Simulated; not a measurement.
## C: band-structure calculation

C (P6₃/mmc, 4 atoms in the cell), computed with DFT, PBE, all-electron LAPW, scalar-relativistic, no spin polarisation.

The structure derives from an entry of the Crystallography Open Database. Figures and captions count atoms from 1; the log counts them from 0 in places.

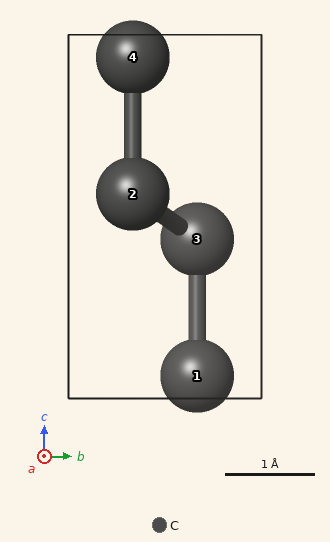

Fig. 1: The structure (ball-and-stick view of the cell of the calculation, along the a axis; atoms are numbered from 1 in the order of the input).

**Input file**
```yaml
crystal:
  lattice:
    - [2.5220988435, 0.0, 0.0]
    - [-1.2610494217, 2.1842016693, 0.0]
    - [0.0, 0.0, 4.1186]
  atoms:
    - { symbol: C, position: [0.3333333333, 0.6666666667, 0.0625] }
    - { symbol: C, position: [0.6666666667, 0.3333333333, 0.5625] }
    - { symbol: C, position: [0.3333333333, 0.6666666667, 0.4375] }
    - { symbol: C, position: [0.6666666667, 0.3333333333, 0.9375] }
kpoints:
  mp_grid: { grid: [16, 16, 9] }
  band_path:
    path:
      - [0.0, 0.0, 0.0]
      - [0.5, 0.0, 0.0]
      - [0.3333333333, 0.3333333333, 0.0]
      - [0.0, 0.0, 0.0]
      - [0.0, 0.0, 0.5]
      - [0.5, 0.0, 0.5]
      - [0.3333333333, 0.3333333333, 0.5]
      - [0.0, 0.0, 0.5]
      - [0.5, 0.0, 0.5]
    npoints: 14
scf:
  occupations: { method: fermi_dirac, width: 0.05 }
hamiltonian:
  xc: pbe
  pseudopotentials: { kind: all_electron, lapw: { basis_error: 0.001 } }
output:
  forces: true
  stress: true
  eigenvalues: true
  populations: true
  dos: { projected: true, de: 0.2, e_range: [-14, 8] }
```

Hardware: 1 thread of Intel Xeon (Granite Rapids), 64 GiB of memory available, shared host.

Launch command:
```bash
dft run input.yaml --threads 1 --pin off --max-ram 4096MiB --backend cpu --events-out ev --progress --plain --runs-dir out
```

**What the program printed**
```
C: projections on atomic orbitals take those of the free atom 1s2 2s2 2p2, of charge +0.00 (hamiltonian.pseudopotentials.projection_atoms)
LAPW: plane waves up to 10.857 Å⁻¹, error target 1.0e-3 eV per atom; small_component_spin mean_spin; C in spheres of 0.772 Å, 6 of its electrons in bands, Dirac shells [] (how accurate: hamiltonian.pseudopotentials.lapw.basis_error, Limitations)
Engine: dft, x86_64-unknown-linux-gnu
Pseudopotentials: kind: all_electron
Pseudopotential: C, LAPW, valence charge 6, lapw/all_electron/scalar/gaussian/C, Koelling and Harmon's equation, gaussian nucleus
Functional definition: PBE
  parameter kappa = 0.804
  parameter beta = 0.06672455060314922
  exchange = pbe_x(kappa = kappa, mu = beta*pi^2/3)
  correlation = pbe_c(beta = beta)
Crystal: 4 atoms, lattice volume = 22.688 Å³
Basis set: ecut = 449.0732351994656 eV, 525 PW (Γ), exchange–correlation at level 2
Bands: 16, of which v1, the nominal top of the filled ones, is band 12 counted from 1 (11 counted from 0)
Symmetry: 24 space group operations
Space group: P63/mmc (ITA 194), of the structure as read, at distance tolerance 2.8e-5 Å
k-points: 150 of 2304
Non-local potential: C, projectors of the file, none
Initial density: superposition of atomic densities (chi_scale 0.1, normalization cell)
Initial wavefunctions: plane waves of lowest kinetic energy (no species holds an atomic orbital)
Functional: x = pbe(κ = 0.804, μ = 0.2195149727645171), c = pbe(β = 0.06672455060314922)
iter 1 solved again at ethr=1.23e-2 eV; its pass at ethr=1.00e-1 eV (dr2=2.95e0 eV) is discarded
SCF iter   1: F=—  HF=-4148.044197 eV  |F-HF|=—  |Δ(HF+E_count)|=         —  Δρ=1.35e-1  dr2=2.96e0  ethr=1.23e-2  ⟨swp⟩=2.0  Hψ=17991  notcnv=0
preconditioner: auto → none  [insulator: Δε(μ)=4.531 eV  Ē_g=17.071 eV  σ=0.050 eV  W_gap=1.00  n_scr=2 (ndim 8)  ℏωp=31.2 eV  f_vac=0.000  D(μ)=0.00/eV (n_scr^D=0)  ε∞_Penn≈4.3]
SCF iter   2: F=—  HF=-4146.942148 eV  |F-HF|=—  |Δ(HF+E_count)|=    1.10e0  Δρ=5.39e-2  dr2=4.38e-1  ethr=1.23e-2  ⟨swp⟩=3.0  Hψ=6421  notcnv=0
iter 3 solved again at ethr=5.70e-6 eV; its pass at ethr=1.82e-3 eV (dr2=1.37e-3 eV) is discarded
SCF iter   3: F=—  HF=-4146.811740 eV  |F-HF|=—  |Δ(HF+E_count)|=   1.30e-1  Δρ=4.21e-3  dr2=1.36e-3  ethr=5.70e-6  ⟨swp⟩=2.9  Hψ=12567  notcnv=0  defer=2
SCF iter   4: F=—  HF=-4146.812601 eV  |F-HF|=—  |Δ(HF+E_count)|=         —  Δρ=2.95e-4  dr2=6.31e-6  ethr=5.65e-6  ⟨swp⟩=3.0  Hψ=5789  notcnv=0
the basis was enlarged: its passes take 133.1 KiB over the memory plan, 1 of 1 planned eigensolver slots
SCF iter   5: F=-4146.812614 eV  HF=-4146.812614 eV  |F-HF|=1.28e-7  |Δ(HF+E_count)|=   1.32e-5  Δρ=2.92e-5  dr2=5.63e-8  ethr=2.63e-8  ⟨swp⟩=3.0  Hψ=6569  notcnv=0
SCF 1 converged in 5 iterations: F = -4146.812614 eV  dr2 = 5.63e-8
```

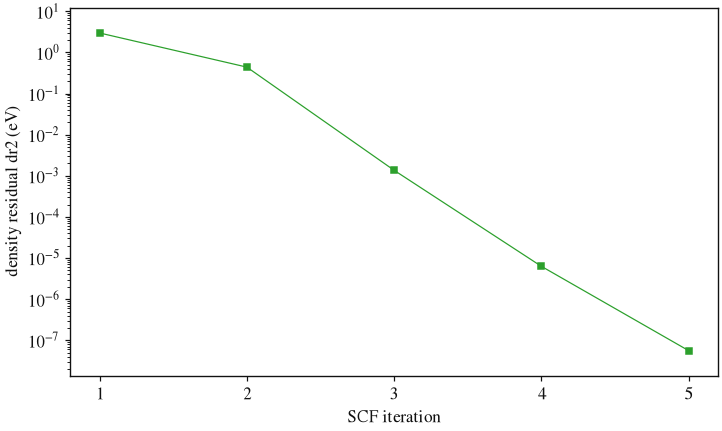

Fig. 2: Convergence of the self-consistent field: density residual dr2 against the SCF iteration. The residual falls at every step.

```
NSCF: frozen V_eff on 113 k-points
SCF converged after 5 iterations
Free energy (F): -4146.812614 eV
Harris-Foulkes:  -4146.812614 eV  (|F-HF|=1.28e-7)
Internal energy: -4146.812614 eV  (E = F + TS)
E sigma→0 (E₀):  -4146.812614 eV
Fermi energy:    15.630716 eV
--- Per-component energies (eV) ---
  E_band       = -1942.666590
  E_kinetic    = 4132.868835
  E_xc         = -591.030378
  E_electrostatic = -7688.651072  (all electrons and nuclei)
  E_smearing   = -0.000000  (= −TS)
  E_closure    = 0.000000  (closes the sum)
  E_atoms      = -4110.531295  (free atoms, spherical and without spin; not in F)
  Σ components = -4146.812614   (vs F -4146.812614, Δ=0.00e0)
  Basis errors (estimates in eV, not in F): energy 6.3e-4 per atom: plane waves 6.1e-4 (3.8e-4 summed), levels above the bands 2.1e-53, relativity 1.1e-8, radial functions 1.9e-5, core shells 0.0e0; eigenvalues (radial functions only) 1.5e-6; not estimated: angular momenta, meshes, grids; target (lapw.basis_error) 1.0e-3; muffin-tin radii C 0.772 Å
--- Forces (eV/Å), atoms counted from 1 ---
  atom   1  C     -0.00000000    -0.00000000     0.04013170
  atom   2  C      0.00000000     0.00000000     0.04013170
  atom   3  C     -0.00000000    -0.00000000    -0.04013170
  atom   4  C      0.00000000     0.00000000    -0.04013170
  max |Σ_I F_I| component: 1.39e-17 eV/Å
--- Stress (GPa, compression-positive) ---
       -5.131318      -0.000000       0.000000
       -0.000000      -5.131318      -0.000000
        0.000000      -0.000000      19.737529
  P = ⅓ Tr σ = 3.1583 GPa (31.583 kbar)
--- Band table (eV; the first three rows and the last of 150) ---
  k-point 0: bands = ["-252.1633", "-252.1603", "-252.1544", "-252.1515", "-7.8645", "-2.0207", "0.2239", "10.6452", "10.6452", "13.4680", "13.9229", "13.9229", "18.6861", "18.6861", "19.7643", "21.5671"]
  k-point 1: bands = ["-252.1632", "-252.1604", "-252.1543", "-252.1516", "-7.7787", "-2.6930", "1.0395", "10.7141", "10.7141", "12.9467", "13.7584", "13.7584", "18.8611", "18.8611", "19.9949", "21.5619"]
  k-point 2: bands = ["-252.1630", "-252.1608", "-252.1540", "-252.1518", "-7.5218", "-3.7899", "2.5620", "10.9179", "10.9179", "11.6371", "13.3356", "13.3356", "19.3232", "19.3232", "20.4705", "21.5423"]
  k-point 149: bands = ["-252.1589", "-252.1588", "-252.1559", "-252.1558", "-0.2498", "0.1876", "1.4124", "1.8388", "4.2390", "4.9201", "9.5473", "9.7352", "21.6600", "21.7245", "22.4391", "24.3034"]
--- Löwdin populations: 4 sites ---
  site symbol       q [e]
     0      C      5.9847
     1      C      5.9847
     2      C      5.9847
     3      C      5.9847
  spilling = 0.002558 (of n_electrons = 24.000000)
```

**File dos.tsv**
```
# E-E_F[eV]	g_bin_mean(E)[states/eV]	N(E)
# format = dft-dos/2
# fermi_ev = 15.630716
# fermi_mp_grid = 16 16 9
# fermi_mp_shift = 0 0 0
# g_bin_mean(E): the states in a bin one row spacing wide, centred on E, divided by that spacing. States that the method places at a single energy (under output.dos.method: tetrahedron, those of a tetrahedron whose four corners have one energy) are counted whole in the row whose bin holds that energy (on the edge of two bins, in the lower row). The sum of g_bin_mean over a run of rows, times the row spacing, is the number of states from half a spacing under the first of them to half a spacing over the last (a plain sum, not the trapezoid rule).
-14.000000	8.967684e-1	1.248257e1
-13.800000	9.710372e-1	1.266827e1
-13.600000	9.771246e-1	1.286758e1
-13.400000	8.849045e-1	1.305505e1
-13.200000	7.914379e-1	1.322179e1
-13.000000	7.071443e-1	1.337192e1
-12.800000	6.533072e-1	1.350604e1
-12.600000	6.287457e-1	1.363788e1
-12.400000	5.572051e-1	1.375232e1
-12.200000	5.911059e-1	1.386550e1
-12.000000	7.066611e-1	1.399477e1
-11.800000	7.162020e-1	1.413853e1
-11.600000	8.506658e-1	1.429027e1
-11.400000	1.109383e0	1.448487e1
-11.200000	1.112365e0	1.471899e1
-11.000000	9.048239e-1	1.491995e1
-10.800000	8.678397e-1	1.509225e1
-10.600000	9.320424e-1	1.527151e1
-10.400000	9.361041e-1	1.546310e1
-10.200000	8.483121e-1	1.564120e1
-10.000000	8.670170e-1	1.580794e1
-9.800000	9.624375e-1	1.599006e1
-9.600000	1.050345e0	1.619400e1
-9.400000	1.119626e0	1.640962e1
-9.200000	1.252188e0	1.664282e1
-9.000000	1.113594e0	1.688559e1
-8.800000	1.060011e0	1.710467e1
-8.600000	1.088508e0	1.731191e1
-8.400000	1.153940e0	1.754019e1
-8.200000	1.221534e0	1.777677e1
-8.000000	1.315278e0	1.803148e1
-7.800000	1.459640e0	1.831243e1
-7.600000	1.485319e0	1.859815e1
-7.400000	1.452052e0	1.890497e1
-7.200000	1.348309e0	1.917930e1
-7.000000	1.503642e0	1.945687e1
-6.800000	1.495806e0	1.976250e1
-6.600000	1.675072e0	2.008058e1
-6.400000	1.494004e0	2.040121e1
-6.200000	1.525728e0	2.068323e1
-6.000000	2.285840e0	2.105399e1
-5.800000	2.046920e0	2.155229e1
-5.600000	1.477070e0	2.186984e1
-5.400000	1.345007e0	2.215219e1
-5.200000	1.248454e0	2.240907e1
-5.000000	1.119453e0	2.264902e1
-4.800000	9.494523e-1	2.285662e1
-4.600000	8.058435e-1	2.302975e1
-4.400000	7.235626e-1	2.318203e1
-4.200000	6.336233e-1	2.331803e1
-4.000000	5.413357e-1	2.343574e1
-3.800000	4.759658e-1	2.353633e1
-3.600000	4.277225e-1	2.362627e1
-3.400000	3.645926e-1	2.370620e1
-3.200000	3.148370e-1	2.377375e1
-3.000000	2.695187e-1	2.383209e1
-2.800000	2.251296e-1	2.388168e1
-2.600000	1.784420e-1	2.392197e1
-2.400000	1.387217e-1	2.395343e1
-2.200000	9.591953e-2	2.397712e1
-2.000000	5.786799e-2	2.399218e1
-1.800000	1.397417e-2	2.399969e1
-1.600000	0.000000e0	2.400000e1
-1.400000	0.000000e0	2.400000e1
-1.200000	0.000000e0	2.400000e1
-1.000000	0.000000e0	2.400000e1
-0.800000	0.000000e0	2.400000e1
-0.600000	0.000000e0	2.400000e1
-0.400000	0.000000e0	2.400000e1
-0.200000	0.000000e0	2.400000e1
0.000000	0.000000e0	2.400000e1
0.200000	0.000000e0	2.400000e1
0.400000	0.000000e0	2.400000e1
0.600000	0.000000e0	2.400000e1
0.800000	0.000000e0	2.400000e1
1.000000	0.000000e0	2.400000e1
1.200000	0.000000e0	2.400000e1
1.400000	0.000000e0	2.400000e1
1.600000	0.000000e0	2.400000e1
1.800000	8.831523e-3	2.400030e1
2.000000	3.443128e-2	2.400449e1
2.200000	5.751291e-2	2.401407e1
2.400000	6.885115e-2	2.402678e1
2.600000	1.217904e-1	2.404280e1
2.800000	2.853902e-1	2.408180e1
3.000000	5.217361e-1	2.416081e1
3.200000	8.683342e-1	2.429572e1
3.400000	1.053587e0	2.449819e1
3.600000	1.050863e0	2.470730e1
3.800000	1.077760e0	2.492225e1
4.000000	1.010447e0	2.513372e1
4.200000	1.015745e0	2.533044e1
4.400000	1.007128e0	2.553651e1
4.600000	1.081586e0	2.574118e1
4.800000	1.278155e0	2.597423e1
5.000000	1.600915e0	2.626205e1
5.200000	1.847887e0	2.660281e1
5.400000	2.261598e0	2.702369e1
5.600000	1.937868e0	2.745322e1
5.800000	1.710275e0	2.781018e1
6.000000	1.760305e0	2.815626e1
6.200000	1.515923e0	2.848724e1
6.400000	1.436403e0	2.878208e1
6.600000	1.366043e0	2.906228e1
6.800000	1.357750e0	2.932792e1
7.000000	1.455195e0	2.960868e1
7.200000	1.731512e0	2.992824e1
7.400000	1.791699e0	3.028369e1
7.600000	1.604825e0	3.063080e1
7.800000	1.380851e0	3.093154e1
8.000000	1.119537e0	3.117265e1
```

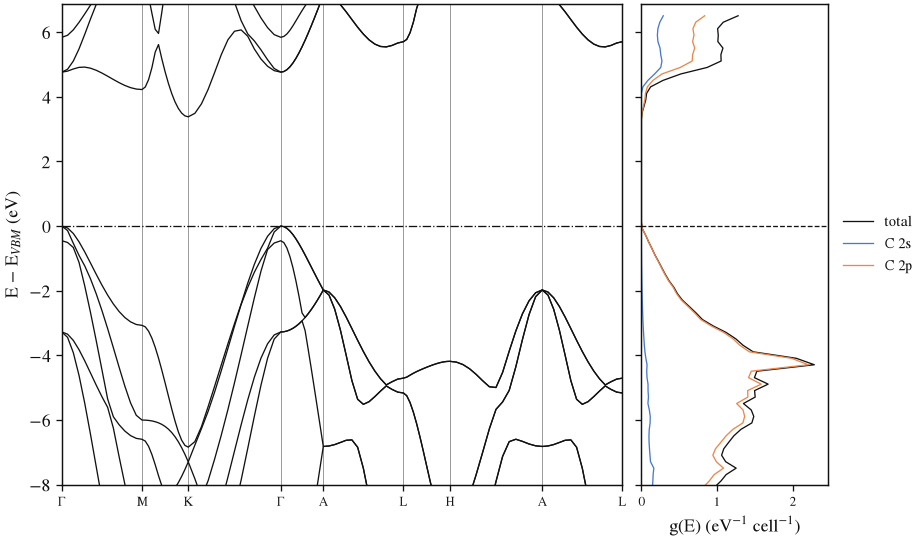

Fig. 3: Band structure along Γ–M–K–Γ–A–L–H–A–L and density of states (projected on atomic shells), with energies from the valence-band top. There is a gap of 3.38 eV on this path, indirect, from Γ to K.

**Key numbers**

```csv
quantity,value
outcome,converged
space group (tolerance 0.01 Å),P6₃/mmc (194)
electrons in bands (core shells apart),24
free energy,−4146.8126 eV
Fermi energy,15.631 eV
gap on the k-point mesh,3.46 eV
pressure,3.16 GPa
largest force (length of the vector),0.040 eV/Å
wall time,15 s
peak memory,0.47 GiB
```
